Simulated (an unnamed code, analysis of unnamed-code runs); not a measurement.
**CrPO4 (Cmcm): does an added hole stay on O?**

Aim: the energy barrier that a trapped hole meets when it moves from one O atom to another one nearby in CrPO4 (Cmcm). The model is a cell of 96 host atoms.

Method: plane-wave PAW DFT, PBEsol+U; relaxation of all atoms of a supercell at fixed charge in a uniform background; PAW set soft_1, in the unnamed code.

## Step 1: Starting point

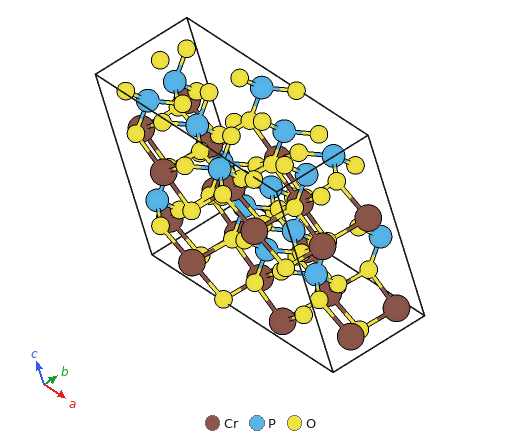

Start, viewed slightly off an axis; chromium brown, phosphorus blue, oxygen yellow. Bonds to atoms that aren't drawn are left out. Some periodic images of atoms are drawn too.

The cell holds 96 atoms: 16 Cr, 16 P and 64 O. Its edges and angles: a = 11.205 Å, b = 11.205 Å, c = 11.205 Å, α = 124.9°, β = 91.8°, γ = 113.3°. It derives from CrPO4 (space group Cmcm). Nearest the centre at fractional (0.248, 0.489, 0.382): P25 at 0.91 Å, O57 at 1.26 Å, O67 at 1.26 Å, O33 at 2.20 Å, O89 at 2.21 Å, O84 at 2.41 Å, Cr12 at 2.41 Å, O44 at 2.85 Å.

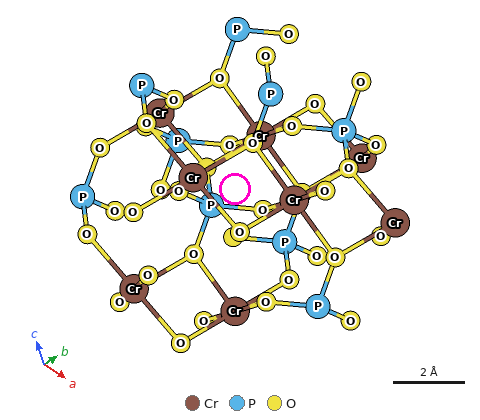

The atoms within 5 Å of the centre. A ring marks the centre wherever it is empty.

Hubbard terms: Cr d 4.5 eV, O p 5.0 eV. They were chosen, not fitted, to curb self-interaction in the shells named, the trial site's among them. The two sites are O67 and O57. The cell's shortest repeat is 10.4 Å. The host's moments were started antiferromagnetic in the unit cell, high spin.

## Step 2: The cell without the carrier

The neutral cell is relaxed first, from small random displacements, so that bond lengths and moments with the carrier can be set beside those of a relaxed cell without it.

Contents of neutral.relax/input.yaml:

```yaml
crystal:
  lattice:
    - [-5.17847984, 7.79716018, 6.16009111]
    - [5.17847984, -7.79716015, 6.16009108]
    - [5.17847984, 7.79716015, -6.16009108]
  atoms:
    - { symbol: Cr, position: [0.0, 0.0, 0.0], spin: 3.0 }
    - { symbol: Cr, position: [0.0, 0.5, 0.5], spin: 3.0 }
    - { symbol: Cr, position: [0.25, 0.25, 0.5], spin: 3.0 }
[... 1 atom line left out ...]
    - { symbol: Cr, position: [0.5, 0.0, 0.5], spin: 3.0 }
[... 5 atom lines left out ...]
    - { symbol: Cr, position: [0.25, 0.25, 0.0], spin: -3.0 }
    - { symbol: Cr, position: [0.25, 0.75, 0.5], spin: -3.0 }
[... 1 atom line left out ...]
    - { symbol: Cr, position: [0.5, 0.5, 0.5], spin: -3.0 }
[... 2 atom lines left out ...]
    - { symbol: P, position: [0.049601, 0.375, 0.674601] }
[... 2 atom lines left out ...]
    - { symbol: P, position: [0.299601, 0.625, 0.174601] }
    - { symbol: P, position: [0.549601, 0.375, 0.174601] }
    - { symbol: P, position: [0.549601, 0.875, 0.674601] }
    - { symbol: P, position: [0.799601, 0.125, 0.174601] }
[... 1 atom line left out ...]
    - { symbol: P, position: [0.200399, 0.375, 0.325399] }
    - { symbol: P, position: [0.200399, 0.875, 0.825399] }
[... 1 atom line left out ...]
    - { symbol: P, position: [0.450399, 0.625, 0.825399] }
[... 3 atom lines left out ...]
    - { symbol: P, position: [0.950399, 0.625, 0.325399] }
    - { symbol: O, position: [0.139811, 0.251738, 0.141549] }
    - { symbol: O, position: [0.139811, 0.751738, 0.641549] }
[... 1 atom line left out ...]
    - { symbol: O, position: [0.389811, 0.501738, 0.641549] }
[... 7 atom lines left out ...]
    - { symbol: O, position: [0.360189, 0.748262, 0.358451] }
    - { symbol: O, position: [0.610189, 0.498262, 0.358451] }
[... 1 atom line left out ...]
    - { symbol: O, position: [0.860189, 0.248262, 0.358451] }
[... 1 atom line left out ...]
    - { symbol: O, position: [0.110189, 0.251738, 0.611928] }
[... 1 atom line left out ...]
    - { symbol: O, position: [0.360189, 0.001738, 0.611928] }
    - { symbol: O, position: [0.360189, 0.501738, 0.111928] }
[... 1 atom line left out ...]
    - { symbol: O, position: [0.610189, 0.751738, 0.611928] }
    - { symbol: O, position: [0.860189, 0.001738, 0.111928] }
[... 1 atom line left out ...]
    - { symbol: O, position: [0.139811, 0.498262, 0.388072] }
    - { symbol: O, position: [0.139811, 0.998262, 0.888072] }
    - { symbol: O, position: [0.389811, 0.248262, 0.388072] }
    - { symbol: O, position: [0.389811, 0.748262, 0.888072] }
[... 4 atom lines left out ...]
    - { symbol: O, position: [0.105892, 0.229177, 0.876715] }
    - { symbol: O, position: [0.105892, 0.729177, 0.376715] }
    - { symbol: O, position: [0.355892, 0.479177, 0.376715] }
    - { symbol: O, position: [0.355892, 0.979177, 0.876715] }
[... 4 atom lines left out ...]
    - { symbol: O, position: [0.102461, 0.479177, 0.623285] }
    - { symbol: O, position: [0.102461, 0.979177, 0.123285] }
[... 3 atom lines left out ...]
    - { symbol: O, position: [0.602461, 0.979177, 0.623285] }
    - { symbol: O, position: [0.852461, 0.229177, 0.123285] }
[... 2 atom lines left out ...]
    - { symbol: O, position: [0.144108, 0.520823, 0.123285] }
    - { symbol: O, position: [0.394108, 0.270823, 0.123285] }
    - { symbol: O, position: [0.394108, 0.770823, 0.623285] }
[... 4 atom lines left out ...]
    - { symbol: O, position: [0.147539, 0.270823, 0.376715] }
[... 4 atom lines left out ...]
    - { symbol: O, position: [0.647539, 0.770823, 0.376715] }
[... 1 atom line left out ...]
    - { symbol: O, position: [0.897539, 0.520823, 0.376715] }
basis:
  ecutwfc: 420
  xc_grid: 2
hamiltonian:
  xc: pbesol
  hubbard:
    sites: [{ species: Cr, l: d, u_eff: 4.5 }, { species: O, l: p, u_eff: 5.0 }]
    projectors: ortho-atomic
  pseudopotentials: { kind: paw, paw: { folder: soft_1 }, xc_functional: pbe }
kpoints:
  mp_grid: { grid: [1, 1, 1] }
magnetization:
  spin_polarized: true
  initial_magnetization: 0
  spin_locking: { lock_magnetization: hard }
scf:
  occupations: { method: fermi_dirac, width: 0.01 }
  max_iter: 120
  lower_state_search: "off"
output:
  forces: true
relax:
  f_tol: 0.02
  max_steps: 70
  random_displacement: { amplitude: 0.04, seed: 7918 }
checkpoint:
  write: "../neutral.relax.run"
  compress: false
  write_wavefunctions: true
  write_every: 100000
```

Launch:

```console
> dft run input.yaml --threads 8 --pin off --max-ram 17899MiB --backend cpu --events-out ev --progress --plain --runs-dir out
```

Numbers of over 12 decimals in the logs are rounded to 6 here.

Output:

```text
[... repeated set-up lines and file paths are left out, and long positions are rounded to six places ...]
Engine: dft, aarch64-unknown-linux-gnu
Pseudopotentials: kind: paw
Pseudopotential: Cr, paw, valence charge 14, recommended cutoff 420 eV (normal), soft_1/Cr.paw
Pseudopotential: P, paw, valence charge 5, recommended cutoff 420 eV (normal), soft_1/P.paw
Pseudopotential: O, paw, valence charge 6, recommended cutoff 420 eV (normal), soft_1/O.paw
Functional definition: PBEsol
  exchange = pbesol_x
  correlation = pbesol_c
Crystal: 96 atoms, lattice volume = 994.915 Å³
Basis set: ecut = 420 eV, 19443 PW (Γ), exchange–correlation on 150×150×150 points (8 copies of the dense FFT grid, shifted against one another)
Bands: 440, of which v1, the nominal top of the filled ones, is band 344 counted from 1 (343 counted from 0)
Symmetry: 1 space group operations
k-points: 1
Non-local potential: Cr, projectors of the file, l = 0: 3, l = 1: 2, l = 2: 3, l = 3: 1
Non-local potential: P, projectors of the file, l = 0: 2, l = 1: 2, l = 2: 1
Non-local potential: O, projectors of the file, l = 0: 2, l = 1: 2, l = 2: 1
PAW form: soft (Blöchl's): semilocal exchange-correlation on the pseudo side does not see the compensation charge
PAW frozen core: Cr, regenerated for the run's functional, and the local potential with it (the file was generated under x = pbe(κ = 0.804, μ = 0.219515), c = pbe(β = 0.066725))
PAW frozen core: P, regenerated for the run's functional, and the local potential with it (the file was generated under x = pbe(κ = 0.804, μ = 0.219515), c = pbe(β = 0.066725))
[...]
atom  44  O      0.00123401    -0.00065869    -0.00128380
  [... 12 atoms left out ...]
  atom  57  O     -0.00102064     0.00099492     0.00097988
  [... 9 atoms left out ...]
  atom  67  O     -0.00023325    -0.00211715    -0.00058841
  [... 16 atoms left out ...]
  atom  84  O     -0.00097465     0.00000357    -0.00011871
  [... 4 atoms left out ...]
  atom  89  O     -0.00019111    -0.00119354     0.00006999
[...]
max |Σ_I F_I| component: 4.11e-5 eV/Å
--- Band table (eV) ---
  k-point 0 ↑: bands = ["-66.4541", "-66.4541", "-66.4537", "-66.4535", [... 432 left out ...] "16.9160", "16.9161", "16.9736", "16.9737"]
  k-point 0 ↓: bands = ["-66.4543", "-66.4539", "-66.4536", "-66.4535", [... 432 left out ...] "16.9159", "16.9161", "16.9735", "16.9736"]
Occupation matrices written to <dir>
--- Relaxed structure (5 steps of the walk, 5 accepted, 0 SCFs on fresh bases) ---
  F+E_penalty+E_count = -101206.02094093 eV   max|allowed force component| = 4.271e-3 eV/Å
  atoms:
    - { symbol: Cr, position: [-0.000422, -0.000570, -0.000330] }
    - { symbol: Cr, position: [-0.000451, 0.499399, 0.499661] }
[...]
- { symbol: Cr, position: [0.249568, 0.749439, 0.499677] }
    [... 1 atom left out ...]
    - { symbol: Cr, position: [0.499568, 0.499426, 0.499695] }
[...]
- { symbol: P, position: [0.199464, 0.374450, 0.324571] }
[...]
- { symbol: O, position: [0.141155, 0.251663, 0.143491] }
[...]
- { symbol: O, position: [0.357999, 0.747209, 0.355851] }
[...]
- { symbol: O, position: [0.141150, 0.497207, 0.389035] }
    [... 9 atoms left out ...]
    - { symbol: O, position: [0.353637, 0.475629, 0.377586] }
    [... 16 atoms left out ...]
    - { symbol: O, position: [0.395504, 0.773271, 0.621817] }
    [... 4 atoms left out ...]
    - { symbol: O, position: [0.151280, 0.273265, 0.377558] }
    [... 7 atoms left out ...]
[key lines of the parts left out:]
SCF converged after 2 iterations
Magnetization: 0.0000 μB (344.0000 up, 344.0000 down)
Free energy (F): -101206.020941 eV
Fermi energy:    7.278366 (↑ 7.278314, ↓ 7.278417) eV
```

The job ended after 85 s (8 threads of Arm Neoverse V2, shared host; peak memory 2.9 GiB; 11 min of CPU time).

The largest displacement from an ideal site is 0.042 Å.

(Part 1 of 2 ends here.)

[Logs are printed without paths, hosts, clocks, repeated set-up lines and the standing remarks that a program may print on its own settings, such as how far it seeks lower states.]

[Hosts, paths, dates, database ids (printed as entryN), source tags and the programs' standing remarks are cut or masked in the printed files.]
